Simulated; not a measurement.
# Cl on the S site in ZnS: how the atoms around it move

Cl on the S site in ZnS, a crystal with space group F4̄3m: charge state +1, in a supercell of 54 atoms. The atoms were relaxed with r²SCAN.

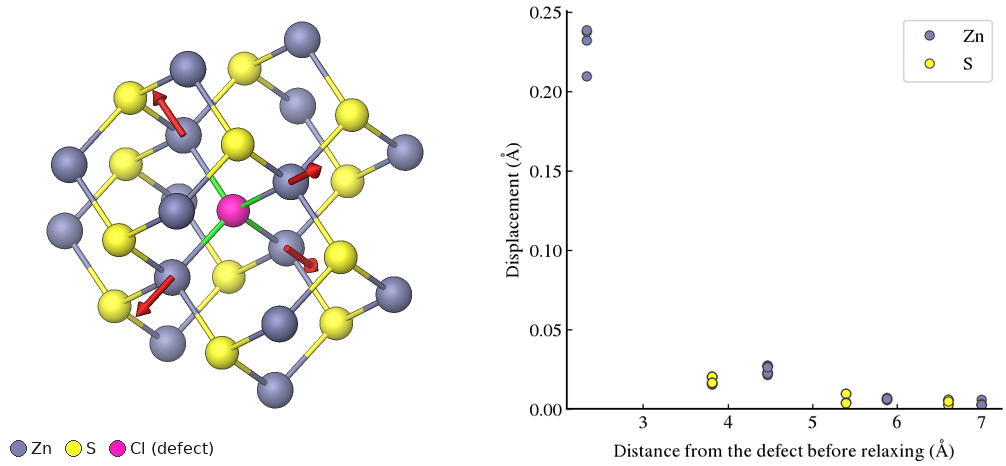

Left: the surroundings of the defect before relaxing, with arrows 6 times as long as the displacements. Right: how far each other atom moves.

The nearest neighbours of the Cl atom are four Zn. Their distance from it grows from 2.33 to 2.56 Å on average. The largest displacement of another atom is 0.24 Å; beyond 5.7 Å, half the shortest distance between a defect and its periodic image, no atom moves by more than 0.01 Å.

The run (relaxation of atoms, r2SCAN, Zn27S26Cl, 54 atoms, charge +1, k-mesh 1×1×1, cutoff 500 eV) took 2.9 min on 4 threads of Arm Neoverse V1, shared host.
